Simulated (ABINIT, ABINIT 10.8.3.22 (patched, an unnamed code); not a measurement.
**How the form of the self-energy moves the gap of KF (Pm-3m)**

Aim: compare treatments of exchange, screening and correlation for the gap of KF (Pm-3m).

Calculated with ABINIT 10.8.3.22 (patched build); LDA and many-body steps on it, plane waves.

**1. Starting point**

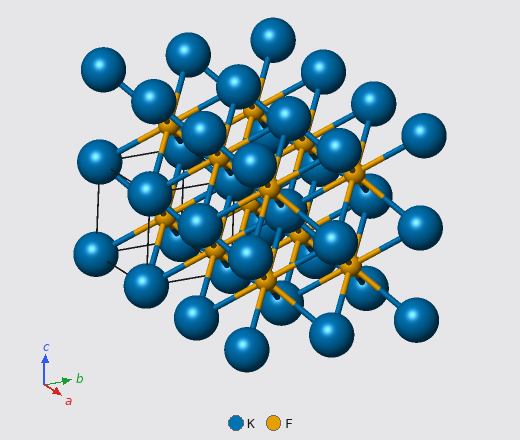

The cell as given, slightly off an axis (potassium blue, fluorine orange). 3×2×2 cells are drawn. Some periodic images of atoms are drawn too.

The cell and positions are those that the Materials Project relaxed with its own functionals (PBE, PBE+U or r2SCAN), kept fixed. This is not the form that KF usually takes at ambient conditions.

**2. Empty states on the mesh, 4×4×4 mesh, 94 bands**

This step: ABINIT 10.8.3.22 (patched build); DFT, LDA, plane waves, norm-conserving pseudopotentials.

The sums over transitions need many empty states on a uniform mesh; this step solves for them.

The input, run.abi:

```
acell 3*1.0 Angstrom
rprim 
  3.258955000000 0.000000000000 0.000000000000
  0.000000000000 3.258955000000 0.000000000000
  0.000000000000 0.000000000000 3.258955000000
ntypat 2
znucl 19 9
natom 2
typat 1 2
xred 
  0.000000000000 0.000000000000 0.000000000000
  0.500000000000 0.500000000000 0.500000000000
pp_dirpath "pseudos"
pseudos "K.upf, F.upf"
ecut 36
ngkpt 4 4 4
nshiftk 1
shiftk 0 0 0
kptopt 1
chksymbreak 0
iscf -2
irdden 1
istwfk *1
nband 94
nbdbuf 8
tolwfr 1e-09
nstep 60
prtvol 0
indata_prefix "in"
outdata_prefix "out"
tmpdata_prefix "tmp"
```

The run is started by

```sh
abinit run.abi > log
```

Numbers of over 12 decimals in the logs are rounded to 6 here.

What it wrote:

```text
.Version 10.8.3.22 of ABINIT. v10.8.2 released Aug 2026.

 Symmetries : space group Pm -3 m (#221); Bravais cP (primitive cubic)
[... echo of the input left out ...]
== DATASET  1 ==================================================================
-   mpi_nproc: 1, omp_nthreads: -1 (-1 if OMP is not activated)

--- !DatasetInfo
iteration_state: {dtset: 1, }
dimensions: {natom: 2, nkpt: 10, mband: 94, nsppol: 1, nspinor: 1, nspden: 1, mpw: 2469, }
cutoff_energies: {ecut:  36.0, pawecutdg:  -1.0, }
[...]
2.94111    2.99681    2.99681    2.99681    3.00019    3.00019    3.00019    3.03361
   3.03361    3.30868    3.30868    3.31817    3.31817    3.31817    3.37870    3.37870
   3.37870    3.79132    3.79133    3.79487    3.80459    3.80459
 prteigrs : prtvol=0 or 1, do not print more k-points.

== END DATASET(S) ==============================================================
================================================================================

 -outvars: echo values of variables after computation  --------
            nband          94
             nkpt          10
          spgroup         221
 [... the other variables as echoed above ...]

 Calculation completed.
```

Elapsed: 35 s, on 1 MPI rank of Arm Neoverse V2, shared host; peak memory 0.09 GiB.

Numbers from this step:

```
gap                                                           : 5.937 eV
k of the valence top                                          : 0.5, 0.5, 0
k of the conduction bottom                                    : 0, 0, 0
least direct gap                                              : 5.988 eV
k points computed                                             : 10
lowest point of the top converged band, above the valence top : 89.5241 eV
```

On this mesh the gap is 5.937 eV.

The density comes from a self-consistent run that is not shown.

**3. Screening, 4×4×4 mesh, 40 bands, screening to 114.3 eV**

The RPA dielectric matrix is built and inverted for each q.

This step: RPA screening on LDA, plane waves, norm-conserving pseudopotentials.

Changes to run.abi since step 2:

```diff
@@ -20,10 +20,11 @@
 chksymbreak 0
-iscf -2
-irdden 1
 istwfk *1
-nband 94
-nbdbuf 8
-tolwfr 1e-09
-nstep 60
-prtvol 0
+occopt 1
+irdwfk 1
+optdriver 3
+nband 40
+ecuteps 4.2
+inclvkb 2
+awtr 1
+symchi 1
 indata_prefix "in"
```

The run is started by

```sh
abinit run.abi > log
```

What it wrote:

```text
.Version 10.8.3.22 of ABINIT. v10.8.2 released Aug 2026.

 Symmetries : space group Pm -3 m (#221); Bravais cP (primitive cubic)
[... echo of the input left out ...]
== DATASET  1 ==================================================================
-   mpi_nproc: 1, omp_nthreads: -1 (-1 if OMP is not activated)

--- !DatasetInfo
iteration_state: {dtset: 1, }
dimensions: {natom: 2, nkpt: 10, mband: 40, nsppol: 1, nspinor: 1, nspden: 1, mpw: 2469, }
cutoff_energies: {ecut:  36.0, pawecutdg:  -1.0, }
electrons: {nelect:   1.60000000E+01, charge:   0.00000000E+00, occopt:   1.00000000E+00, tsmear:   1.00000000E-02, }

 SCREENING: Calculation of the susceptibility and dielectric matrices

 Based on a program developped by R.W. Godby, V. Olevano, G. Onida, and L. Reining.
 Incorporated in ABINIT by V. Olevano, G.-M. Rignanese, and M. Torrent.
.Using double precision arithmetic ; gwpc =  8

[... cell and pseudopotentials left out ...]
--------------------------------------------------------------------------------

 ==== K-mesh for the wavefunctions ====
 Number of points in the irreducible wedge :    10
[... list of points left out ...]
 Together with 48 symmetry operations and time-reversal symmetry
 yields    64 points in the full Brillouin Zone.

 ==== Q-mesh for the screening function ====
 Number of points in the irreducible wedge :    10
[... list of points left out ...]
 Together with 48 symmetry operations and time-reversal symmetry
 yields    64 points in the full Brillouin Zone.

 setmesh: FFT mesh size selected  =    24x   24x   24
          total number of points  =        13824

 vcoul_init : cutoff-mode = AUXILIARY_FUNCTION
 q-points for optical limit:   1
     1)      0.000010    0.000020    0.000030

- screening: taking advantage of time-reversal symmetry
- Maximum band index for partially occupied states nbvw = 8
- Remaining bands to be divided among processors   nbcw = 32
- Number of bands treated by each node ~32

 Number of electrons calculated from density =   16.0000; Expected =   16.0000
 average of density, n =  0.068500
 r_s =    1.5161
 omega_plasma =   25.2464 [eV]

 calculating chi0 at frequencies [eV] :
  1    0.000000E+00    0.000000E+00
  2    0.000000E+00    2.524642E+01

--------------------------------------------------------------------------------
  q-point number  1        q = ( 0.000000, 0.000000, 0.000000) [r.l.u.]
--------------------------------------------------------------------------------
[... chi0 elements left out ...]
 For q-point:  0.000010 0.000020 0.000030
  dielectric constant =   2.0999
  dielectric constant without local fields =   2.2995

  Average fulfillment of the sum rule on Im[epsilon] for q-point    1 :     42.84  [%]
[... wings left out ...]
  q-point number  2        q = ( 0.250000, 0.000000, 0.000000) [r.l.u.]
--------------------------------------------------------------------------------
[... chi0 elements left out ...]
  Average fulfillment of the sum rule on Im[epsilon] for q-point    2 :     59.36  [%]

 [... 8 further q-points ...]
```

Wall time 13 s (1 MPI rank); peak memory 0.17 GiB.

This step gave:

```
ε∞ with local fields, on this mesh, along the program's q direction : 2.100
the same without local fields                                       : 2.300
plasma frequency                                                    : 25.25 eV
plane waves in the screening matrix                                 : 93
```

Local fields lower ε∞ by 9 %. On a Γ-centred mesh this coarse the value itself is usually too large, while a short band sum pulls it down.

**4. G0W0, Godby-Needs plasmon pole**

The self-energy is evaluated for the states that the input lists, and the levels follow from it, in one-shot runs by the linearised quasiparticle equation.

This step: G0W0 on LDA, plane waves, norm-conserving pseudopotentials.

Changes to run.abi since step 3:

```diff
@@ -23,8 +23,17 @@
 irdwfk 1
-optdriver 3
+optdriver 4
 nband 40
+gwcalctyp 0
+ecutsigx 36
+symsigma 1
+nkptgw 2
+kptgw 
+  0.5000000000 0.5000000000 0.0000000000
+  0.0000000000 0.0000000000 0.0000000000
+bdgw 
+  6 10
+  6 11
 ecuteps 4.2
-inclvkb 2
-awtr 1
-symchi 1
+irdscr 1
+ppmodel 1
 indata_prefix "in"
```

The run is started by

```sh
abinit run.abi > log
```

What it wrote:

```text
.Version 10.8.3.22 of ABINIT. v10.8.2 released Aug 2026.

 Symmetries : space group Pm -3 m (#221); Bravais cP (primitive cubic)
[... echo of the input left out ...]
== DATASET  1 ==================================================================
-   mpi_nproc: 1, omp_nthreads: -1 (-1 if OMP is not activated)

--- !DatasetInfo
iteration_state: {dtset: 1, }
dimensions: {natom: 2, nkpt: 10, mband: 40, nsppol: 1, nspinor: 1, nspden: 1, mpw: 2469, }
cutoff_energies: {ecut:  36.0, pawecutdg:  -1.0, }
electrons: {nelect:   1.60000000E+01, charge:   0.00000000E+00, occopt:   1.00000000E+00, tsmear:   1.00000000E-02, }

 SIGMA: Calculation of the GW corrections

 Based on a program developped by R.W. Godby, V. Olevano, G. Onida, and L. Reining.
 Incorporated in ABINIT by V. Olevano, G.-M. Rignanese, and M. Torrent.
.Using double precision arithmetic ; gwpc =  8

[... cell and pseudopotentials left out ...]
--------------------------------------------------------------------------------

 ==== K-mesh for the wavefunctions ====
 Number of points in the irreducible wedge :    10
[... list of points left out ...]
 Together with 48 symmetry operations and time-reversal symmetry
 yields    64 points in the full Brillouin Zone.

 ==== Q-mesh for screening function ====
 Number of points in the irreducible wedge :    10
[... list of points left out ...]
 Together with 48 symmetry operations and time-reversal symmetry
 yields    64 points in the full Brillouin Zone.

 vcoul_init : cutoff-mode = AUXILIARY_FUNCTION
 q-points for optical limit:   1
     1)      0.000010    0.000020    0.000030
 setmesh: FFT mesh size selected  =    36x   36x   36
          total number of points  =        46656

 Number of electrons calculated from density =   16.0000; Expected =   16.0000
 average of density, n =  0.068500
 r_s =    1.5161
 omega_plasma =   25.2464 [eV]

 === KS Band Gaps ===
  >>>> For spin  1
   Minimum direct gap =   5.9874 [eV], located at k-point      :   0.0000  0.0000  0.0000
   Fundamental gap    =   5.9367 [eV], Top of valence bands at :   0.5000  0.5000  0.0000
                                       Bottom of conduction at :   0.0000  0.0000  0.0000
 SIGMA fundamental parameters:
 PLASMON POLE MODEL  1
 number of plane-waves for SigmaX                 2469
 number of plane-waves for SigmaC and W             93
 number of plane-waves for wavefunctions          2469
 number of bands                                    40
 number of independent spin polarizations            1
 number of spinorial components                      1
 number of k-points in IBZ                          10
 number of q-points in IBZ                          10
 number of symmetry operations                      48
 number of k-points in BZ                           64
 number of q-points in BZ                           64
 number of frequencies for dSigma/dE                 9
 frequency step for dSigma/dE [eV]                0.25
 number of omega for Sigma on real axis              0
 max omega for Sigma on real axis  [eV]           0.00
 zcut for avoiding poles [eV]                     0.10

 EPSILON^-1 parameters (SCR file):
 dimension of the eps^-1 matrix on file             93
 dimension of the eps^-1 matrix used                93
 number of plane-waves for wavefunctions          2469
 number of bands                                    40
 number of q-points in IBZ                          10
 number of frequencies                               2
 number of real frequencies                          1
 number of imag frequencies                          1

 matrix elements of self-energy operator (all in [eV])

 Perturbative Calculation

--- !SelfEnergy_ee
iteration_state: {dtset: 1, }
kpoint     : [   0.500,    0.500,    0.000, ]
spin       : 1
KS_gap     :    8.292
QP_gap     :   13.077
Delta_QP_KS:    4.785
data: !SigmaeeData |
     Band     E0 <VxcDFT>   SigX SigC(E0)      Z dSigC/dE  Sig(E)    E-E0       E
        6   0.146 -20.671 -28.402   4.979   0.810  -0.235 -22.900  -2.229  -2.083
        7   0.146 -20.671 -28.402   4.979   0.810  -0.235 -22.900  -2.229  -2.083
        8   0.768 -21.873 -29.688   5.219   0.807  -0.239 -23.968  -2.095  -1.327
        9   9.060 -11.169  -5.336  -2.804   0.888  -0.126  -8.479   2.690  11.750
       10   9.526 -10.662  -4.631  -2.981   0.887  -0.127  -7.956   2.706  12.233

--- !SelfEnergy_ee
iteration_state: {dtset: 1, }
kpoint     : [   0.000,    0.000,    0.000, ]
spin       : 1
KS_gap     :    5.987
QP_gap     :   10.000
Delta_QP_KS:    4.012
data: !SigmaeeData |
     Band     E0 <VxcDFT>   SigX SigC(E0)      Z dSigC/dE  Sig(E)    E-E0       E
        6   0.717 -21.747 -29.513   5.159   0.808  -0.238 -23.853  -2.106  -1.389
        7   0.717 -21.747 -29.513   5.159   0.808  -0.238 -23.853  -2.106  -1.389
        8   0.717 -21.747 -29.513   5.159   0.808  -0.238 -23.853  -2.106  -1.389
        9   6.705 -10.046  -4.987  -2.914   0.889  -0.125  -8.140   1.906   8.611
       10   8.882 -10.760  -4.750  -2.853   0.889  -0.125  -7.955   2.805  11.687
       11   8.882 -10.760  -4.750  -2.853   0.889  -0.125  -7.955   2.805  11.687

== END DATASET(S) ==============================================================
================================================================================

 -outvars: echo values of variables after computation  --------
           etotal      0.0000000000E+00
            nband          40
             nkpt          10
          spgroup         221
 [... the other variables as echoed above ...]

 Calculation completed.
```

Run time: 4.8 s. Hardware: 1 MPI rank; peak memory 0.17 GiB.

Numbers from this step:

| Quantity | Value |
| --- | --- |
| G0W0 gap on the points computed | 9.938 eV |
| starting gap on the mesh | 5.937 eV |
| k of the valence top | 0.5, 0.5, 0 |
| k of the conduction bottom | 0, 0, 0 |
| Z at the valence top | 0.807 |
| Z at the conduction bottom | 0.889 |
| least direct G0W0 gap on the computed points | 10 eV |

The gap on the mesh goes from 5.94 eV to 9.94 eV, a correction of +4.00 eV.

**5. G0W0, Hybertsen-Louie plasmon pole**

Changes to run.abi since step 4:

```diff
@@ -37,3 +37,3 @@
 irdscr 1
-ppmodel 1
+ppmodel 2
 indata_prefix "in"
```

The run is started by

```sh
abinit run.abi > log
```

What it wrote:

```text
.Version 10.8.3.22 of ABINIT. v10.8.2 released Aug 2026.

 Symmetries : space group Pm -3 m (#221); Bravais cP (primitive cubic)
[... echo of the input left out ...]
== DATASET  1 ==================================================================
-   mpi_nproc: 1, omp_nthreads: -1 (-1 if OMP is not activated)

--- !DatasetInfo
iteration_state: {dtset: 1, }
dimensions: {natom: 2, nkpt: 10, mband: 40, nsppol: 1, nspinor: 1, nspden: 1, mpw: 2469, }
cutoff_energies: {ecut:  36.0, pawecutdg:  -1.0, }
electrons: {nelect:   1.60000000E+01, charge:   0.00000000E+00, occopt:   1.00000000E+00, tsmear:   1.00000000E-02, }

 SIGMA: Calculation of the GW corrections

 Based on a program developped by R.W. Godby, V. Olevano, G. Onida, and L. Reining.
 Incorporated in ABINIT by V. Olevano, G.-M. Rignanese, and M. Torrent.
.Using double precision arithmetic ; gwpc =  8

[... cell and pseudopotentials left out ...]
--------------------------------------------------------------------------------

 ==== K-mesh for the wavefunctions ====
 Number of points in the irreducible wedge :    10
[... list of points left out ...]
 Together with 48 symmetry operations and time-reversal symmetry
 yields    64 points in the full Brillouin Zone.

 ==== Q-mesh for screening function ====
 Number of points in the irreducible wedge :    10
[... list of points left out ...]
 Together with 48 symmetry operations and time-reversal symmetry
 yields    64 points in the full Brillouin Zone.

 vcoul_init : cutoff-mode = AUXILIARY_FUNCTION
 q-points for optical limit:   1
     1)      0.000010    0.000020    0.000030
 setmesh: FFT mesh size selected  =    36x   36x   36
          total number of points  =        46656

 Number of electrons calculated from density =   16.0000; Expected =   16.0000
[...]
number of omega for Sigma on real axis              0
 max omega for Sigma on real axis  [eV]           0.00
 zcut for avoiding poles [eV]                     0.10

 EPSILON^-1 parameters (SCR file):
 dimension of the eps^-1 matrix on file             93
 dimension of the eps^-1 matrix used                93
 number of plane-waves for wavefunctions          2469
 number of bands                                    40
 number of q-points in IBZ                          10
 number of frequencies                               2
 number of real frequencies                          1
 number of imag frequencies                          1

 matrix elements of self-energy operator (all in [eV])

 Perturbative Calculation

--- !SelfEnergy_ee
iteration_state: {dtset: 1, }
kpoint     : [   0.500,    0.500,    0.000, ]
spin       : 1
KS_gap     :    8.292
QP_gap     :   13.592
Delta_QP_KS:    5.300
data: !SigmaeeData |
     Band     E0 <VxcDFT>   SigX SigC(E0)      Z dSigC/dE  Sig(E)    E-E0       E
        6   0.146 -20.671 -28.402   4.448   0.877  -0.140 -23.550  -2.880  -2.734
        7   0.146 -20.671 -28.402   4.448   0.877  -0.140 -23.550  -2.880  -2.734
        8   0.768 -21.873 -29.688   4.668   0.876  -0.142 -24.629  -2.756  -1.988
[...]
--- !SelfEnergy_ee
iteration_state: {dtset: 1, }
kpoint     : [   0.000,    0.000,    0.000, ]
spin       : 1
KS_gap     :    5.987
QP_gap     :   10.547
Delta_QP_KS:    4.559
data: !SigmaeeData |
     Band     E0 <VxcDFT>   SigX SigC(E0)      Z dSigC/dE  Sig(E)    E-E0       E
[...]
10   8.882 -10.760  -4.750  -3.063   0.917  -0.090  -8.056   2.704  11.586
       11   8.882 -10.760  -4.750  -3.063   0.917  -0.090  -8.056   2.704  11.586

== END DATASET(S) ==============================================================
================================================================================

 -outvars: echo values of variables after computation  --------
           etotal      0.0000000000E+00
            nband          40
             nkpt          10
          spgroup         221
 [... the other variables as echoed above ...]

 Calculation completed.
```

The job ended after 4.5 s (1 MPI rank; peak memory 0.17 GiB).

Numbers from this step:

```
G0W0 gap on the points computed              : 10.50 eV
starting gap on the mesh                     : 5.937 eV
k of the valence top                         : 0.5, 0.5, 0
k of the conduction bottom                   : 0, 0, 0
Z at the valence top                         : 0.876
Z at the conduction bottom                   : 0.917
least direct G0W0 gap on the computed points : 10.55 eV
```

Against G0W0 in ABINIT (4×4×4 mesh, 40 bands, screening to 114.3 eV, Godby-Needs plasmon pole), the gap moves by +0.558 eV.

**6. G0W0, Engel-Farid plasmon pole**

Changes to run.abi since step 5:

```diff
@@ -37,3 +37,3 @@
 irdscr 1
-ppmodel 2
+ppmodel 4
 indata_prefix "in"
```

The run is started by

```sh
abinit run.abi > log
```

What it wrote:

```text
.Version 10.8.3.22 of ABINIT. v10.8.2 released Aug 2026.

 Symmetries : space group Pm -3 m (#221); Bravais cP (primitive cubic)
[... echo of the input left out ...]
== DATASET  1 ==================================================================
-   mpi_nproc: 1, omp_nthreads: -1 (-1 if OMP is not activated)

--- !DatasetInfo
iteration_state: {dtset: 1, }
dimensions: {natom: 2, nkpt: 10, mband: 40, nsppol: 1, nspinor: 1, nspden: 1, mpw: 2469, }
cutoff_energies: {ecut:  36.0, pawecutdg:  -1.0, }
[...]
Band     E0 <VxcDFT>   SigX SigC(E0)      Z dSigC/dE  Sig(E)    E-E0       E
[...]
10   8.882 -10.760  -4.750  -2.909   0.897  -0.114  -7.977   2.782  11.665
       11   8.882 -10.760  -4.750  -2.909   0.897  -0.114  -7.977   2.782  11.665

== END DATASET(S) ==============================================================
================================================================================

 -outvars: echo values of variables after computation  --------
           etotal      0.0000000000E+00
            nband          40
             nkpt          10
          spgroup         221
 [... the other variables as echoed above ...]

 Calculation completed.
```

The job ended after 3.3 s (1 MPI rank; peak memory 0.17 GiB).

This step gave:

```yaml
g0w0_gap_on_the_points_computed: 9.89 eV
starting_gap_on_the_mesh: 5.937 eV
k_of_the_valence_top: 0.5, 0.5, 0
k_of_the_conduction_bottom: 0, 0, 0
least_direct_g0w0_gap_on_the_computed_points: 9.953 eV
```

Against G0W0 in ABINIT (4×4×4 mesh, 40 bands, screening to 114.3 eV, Godby-Needs plasmon pole), the gap moves by −0.048 eV.

[end of part 1 of 2]

[Paths, hosts, dates, memory and timing lines, banners, echoed tables and standing remarks are left out of the program output.]

[Logs are printed without paths, hosts, clocks, repeated set-up lines and the standing remarks that a program may print on its own settings, such as how far it seeks lower states.]

[Runs of the session that timed out or met a known fault of the program may be left out.]

[Hosts, paths, dates, database ids (printed as entryN), source tags and the programs' standing remarks are cut or masked in the printed files.]

[G0W0 gaps are taken among the corrected bands and points alone; a level outside them can change the order at an edge.]

[Where the unnamed code stands beside ABINIT at settings called matched, ABINIT's density can come from a denser mesh and the files from another edition; pairs whose starting gaps differed by over 0.03 eV were left out, so agreement reads better than it is.]
